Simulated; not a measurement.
# CdSe (P6_3mc): I_Se, q = +1, part 2 of 2

Aim: the structure, spin and electronic states of I_Se in CdSe (P6_3mc) with charge +1. The model is a cell of 72 host atoms with 1 Se taken out and 1 I put in.

Plane-wave PAW DFT, r2SCAN; relaxation and single points of a defect supercell at fixed charge in a uniform background.

So far: Set-up; Relaxing the atoms, r2SCAN.

### Step 3. Single point on the relaxed structure

Level of this step: plane-wave PAW DFT, r2SCAN; single point of a charged defect supercell on the structure relaxed with r2SCAN; PAW set soft_1.

The relaxed structure is kept and the sampling changed to a 2×2×2 shifted mesh. This run also reports how far each state near the gap is spread.

The sampling is now a 2×2×2 shifted mesh.

Contents of qp1.point/input.yaml:

```yaml
crystal:
  checkpoint: "../qp1.relax.run"
  host: checkpoint
total_charge: 1
basis:
  ecutwfc: 500
  xc_grid: 2
hamiltonian:
  xc: r2scan
  pseudopotentials: { kind: paw, paw: { folder: soft_1 } }
kpoints:
  mp_grid: { grid: [2, 2, 2], shift: [0.5, 0.5, 0.5] }
scf:
  occupations: { method: fermi_dirac, width: 0.01 }
  max_iter: 100
output:
  forces: true
  eigenvalues: true
  charged_corrections:
    epsilon: [8.02, 8.02, 8.09]
    static_epsilon: [11.43, 11.43, 12.09]
    defect_position: [0.555556, 0.444444, 0.437971]
  eigenstates: { localisation: true }
  populations: true
  band_densities: [{ bands: [v1, v1] }, { bands: [c1, c1] }]
  write_density: true
  write_potential: true
  volumetric_format: npy
checkpoint:
  read: "../qp1.relax.run"
  write: "../qp1.point.run"
  compress: false
  write_wavefunctions: false
  write_every: 100000
```

Launch:

```console
dft run input.yaml --threads 6 --pin off --max-ram 37683MiB --backend cuda --events-out ev --progress --plain --runs-dir out
```

Numbers of over 12 decimals in the logs are rounded to 6 here.

Log:

```text
[...]
crystal.checkpoint: the structure is that of <dir>, a `relax` run, at its step 5: its result, under r2scan at a charge of 1 e; 72 atoms read, 0 with a starting moment; crystal.structure_sha256 for this input is
[...]
GPU FFT provider: cuFFT
GPU libraries: cuBLAS 13.8.2, cuFFT 12.4.0, cuSOLVER 12.3.4
Crystal: 72 atoms, lattice volume = 2079.577 Å³
Basis set: ecut = 500 eV, 52785 PW (Γ), exchange–correlation on 192×192×216 points (8 copies of the dense FFT grid, shifted against one another)
Bands: 778, of which v1, the nominal top of the filled ones, is band 648 counted from 1 (647 counted from 0)
Symmetry: 1 space group operations
[...]
k-points: 4 of 8 (time reversal used)
[...]
Stability of the state it starts from, as read at its close in the unpolarized treatment: not read negative (Ritz values of 1 − χ₀K, real part plus size of imaginary part, from 0.94 to 1.0, by its mixing steps under no symmetry)
[...]
GPU buffer pool allocated for 995328 grid points (all kernels)
[...]
SCF iter   7: F=-496982.141353 eV  HF=-496982.141353 eV  |F-HF|=7.86e-9  |Δ(HF+E_count)|=   3.14e-9  Δρ=9.34e-7  dr2=2.18e-8  dr2_τ=6.17e-10  ethr=7.72e-12  ⟨swp⟩=11.2  Hψ=23612  notcnv=0
SCF 1 converged in 7 iterations: F = -496982.141353 eV  dr2 = 2.18e-8
[...]
SCF converged after 7 iterations
Free energy (F): -496982.141353 eV
[...]
Internal energy: -496982.141353 eV  (E = F + TS)
E sigma→0 (E₀):  -496982.141353 eV
Fermi energy:    7.579054 eV
[...]
--- Forces (eV/Å), atoms counted from 1 ---
  atom   1  Cd     0.01931472    -0.01094295     0.02074068
  atom   2  Cd    -0.01961593     0.00692886     0.02258143
  [... 1 atom left out ...]
  atom   4  Se    -0.00587253     0.00948506    -0.00844703
  [... 7 atoms left out ...]
  atom  12  Se    -0.00703416     0.01646149    -0.01694165
  [... 15 atoms left out ...]
  atom  28  Se    -0.01180031     0.00650565    -0.01403483
  atom  29  Cd     0.01255508    -0.01920857     0.00525544
  [... 4 atoms left out ...]
  atom  34  Cd    -0.01635886     0.01013661     0.02169343
  [... 1 atom left out ...]
  atom  36  I     -0.01955674     0.00942447    -0.02298175
  atom  37  Cd     0.01157194    -0.00654111     0.00634638
  [... 22 atoms left out ...]
  atom  60  Se    -0.01177453     0.00894842    -0.01384226
  atom  61  Cd     0.02653987     0.00031882     0.00716064
  [... 6 atoms left out ...]
  atom  68  Se    -0.01111673     0.00226009    -0.00981658
  [... 4 atoms left out ...]
  max |Σ_I F_I| component: 3.47e-3 eV/Å
[...]
F Makov-Payne    = n/a  (the rows are of the electrons' constant alone; dft place-levels tells what screens the charge)
[...]
--- Band table (eV) ---
[...]
[... further k-points left out ...]
--- Löwdin populations: 72 sites ---
  site symbol       q [e]
     0     Cd     18.7292
     1     Cd     18.7278
  [... 1 atom left out ...]
     3     Se     17.0762
  [... 7 atoms left out ...]
    11     Se     17.0765
  [... 15 atoms left out ...]
    27     Se     17.0768
    28     Cd     18.7541
  [... 4 atoms left out ...]
    33     Cd     18.7547
  [... 1 atom left out ...]
    35      I     17.5505
    36     Cd     18.7549
  [... 22 atoms left out ...]
    59     Se     17.0768
    60     Cd     18.7540
  [... 6 atoms left out ...]
    67     Se     17.0764
  [... 4 atoms left out ...]
  spilling = 0.004844 (of n_electrons = 1296.000000)
--- Band densities, each state counted as filled ---
  window                                       electrons  max residual (eV)  cut levels
  bands: [v1, v1]                               2.000000             2.8e-9           0
  bands: [c1, c1]                               2.000000             4.6e-4           0
```

Elapsed: 29 s, on 1 × NVIDIA H100 80GB HBM3 with 6 threads of AMD EPYC 7R13 (Zen 3), shared host; peak memory 6.3 GiB.

Reading the cycles: dr2 is the Hartree energy of the density residual (eV), the measure of convergence; HF is the Harris–Foulkes estimate of the energy, which meets the free energy F at convergence.

Under r2SCAN at a 2×2×2 shifted mesh the largest force component on this structure is 0.03 eV/Å.

States next to the filling edge at the first k-point, on the run's own zero (eigenstates.tsv). The participation number counts the atoms that a state is spread over, of 72; bands count from 0.

```tsv
spin	band	energy (eV)	occupation	participation	largest share on	share
both	642	6.241	2.00	46.8	Se72	0.04
both	643	6.279	2.00	43.2	Se32	0.05
both	644	6.290	2.00	48.3	Se16	0.04
both	645	6.306	2.00	43.7	Se32	0.04
both	646	6.447	2.00	48.0	Se20	0.03
both	647	6.495	2.00	46.9	Se24	0.04
both	648	9.019	0.00	71.5	Cd38	0.02
both	649	9.575	0.00	56.5	Cd29	0.04
both	650	9.597	0.00	59.4	Cd37	0.03
both	651	9.856	0.00	65.2	Cd34	0.04
both	652	9.989	0.00	61.8	Cd34	0.03
```

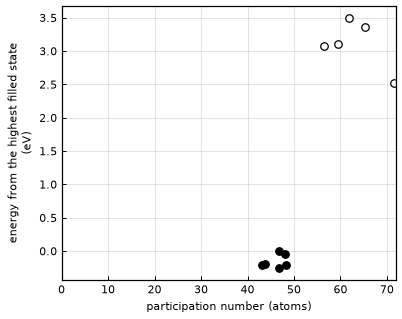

States next to the filling edge at the first k-point: energy against spread. Filled marks are occupied, open marks empty.

Under r2SCAN at the first k-point of a 2×2×2 shifted mesh, the highest filled state is spread over 47 of 72 atoms, and the lowest empty one, 2.52 eV above it, is spread over 71 of 72 atoms.

Löwdin populations of the atoms near the centre, and their excess over far atoms of the same element, which can also hold differences between inequivalent host sites (the log counts sites from 0):

```tsv
atom	distance from the centre (Å)	electrons	excess
I36	0.02	17.550	-
Cd29	2.98	18.754	0.023
Cd61	2.99	18.754	0.023
Cd37	3.01	18.755	0.024
Cd34	3.07	18.755	0.023
Se28	4.35	17.077	-0.005
Se4	4.36	17.076	-0.005
Se60	4.36	17.077	-0.005
```

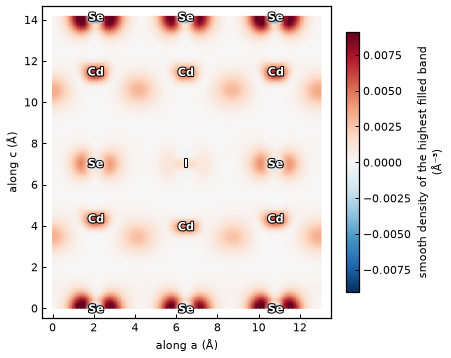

Smooth density of the highest filled band in the ac plane at fractional y = 0.444, through the centre, with atoms of Cd and Se and I within 0.45 Å of it.

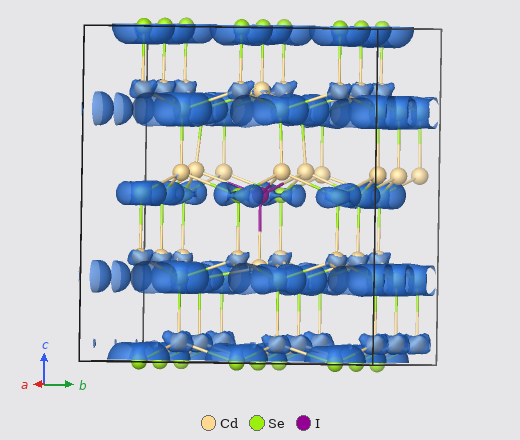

Surfaces of smooth density of the highest filled band = ±0.0038 Å⁻³, which hold about 50 % of the integral of its size. The two colours are the two signs.

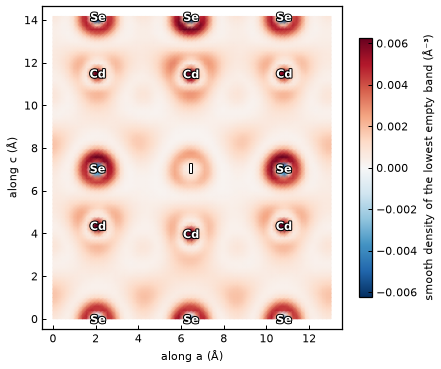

Smooth density of the lowest empty band in the ac plane at fractional y = 0.444, through the centre, with atoms of Cd and Se and I within 0.45 Å of it.

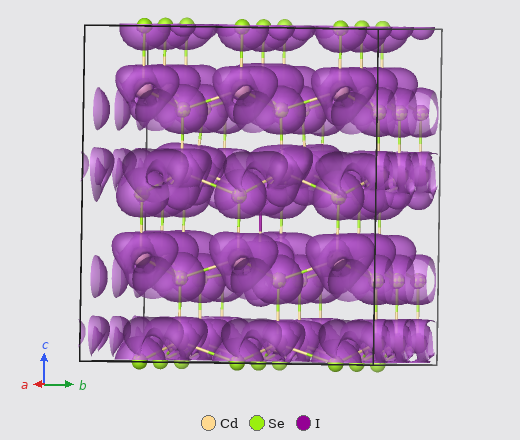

Surfaces of smooth density of the lowest empty band = ±0.0013 Å⁻³, which hold about 50 % of the integral of its size. The two colours are the two signs.

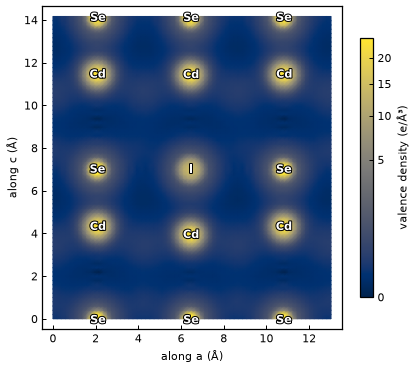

Valence density in the ac plane at fractional y = 0.444, through the centre, with atoms of Cd and Se and I within 0.45 Å of it. It is the smooth field of the valence electrons, not physical close to the nuclei. The colour scale is stretched toward low values.

From the caveats of place-levels on the r2SCAN run of this state at a 2×2×2 shifted mesh, each cut to its opening words:

- charge +1: it parts from the run at its places by a charge that spreads by about 5.4 Å along one vector (2 Å or more is wide), by its potential at epsilon [8.02, 8.02, [...]
- charge +1: its displacements don't fall off away from the defect: farther atoms stand 0.018 Å off the host's places

### Step 4. What came out

```yaml
charge: +1
total_moment: none, the run has no spin polarisation
energy_gained_in_the_first_finished_relaxation_of_this_state_as_set_up: 1.80 eV, from the randomly displaced start
largest_displacement_from_the_ideal_sites: 0.41 Å
neighbours_of_i36: Cd 2.99, Cd 2.99, Cd 3.01, Cd 3.05, Se 4.36, Se 4.36, Se 4.37, Se 4.37, Se 4.37, Se 4.37, Se 4.37, Se 4.38, Se 4.38, Se 4.40 Å
move_of_i36_off_its_site: 0.02 Å
highest_filled_state_at_the_first_k_point: spread over 47 of 72 atoms
lowest_empty_state_at_the_first_k_point: 2.52 eV above it, spread over 71 of 72 atoms
```

In words: At charge +1 the cell relaxes by 1.80 eV from its start (a figure that depends in part on that start) in its first finished relaxation; after the last one (r2SCAN) atoms stand up to 0.41 Å from the ideal sites; at the first k-point the highest filled state is spread over 47 of 72 atoms and the lowest empty one lies 2.52 eV above it. place-levels (r2SCAN) holds charge +1 at 0 μB, and puts (+1/0) at 1.11 eV (with band filling) (no change of the lowest state) above the valence top, with a gap of 1.10 eV. The energy fell by 1.804 eV from the randomly displaced start; against the sites as typed, Cd34 ends farthest off, by 0.41 Å, once the mean shift is taken out. Against a neutral run at the same places, place-levels reads the difference in charge as wide (5.45 Å where it is widest against the cell, wide from 1.95 Å); the carrier so read can be that of either run. Limits: r2SCAN makes the gap too small and tends to spread out bound carriers; spin–orbit coupling, which can matter with heavy atoms, is left out.

[Logs are printed without paths, hosts, clocks, repeated set-up lines and the standing remarks that a program may print on its own settings, such as how far it seeks lower states.]

[Hosts, paths, dates, database ids (printed as entryN), source tags and the programs' standing remarks are cut or masked in the printed files.]

[A defect's name tells the site on which it was built; relaxed atoms can leave that site.]

[For some hosts the program warned that the k-mesh of the response run may be too coarse for force constants and the static dielectric constant; such warnings are not shown here.]
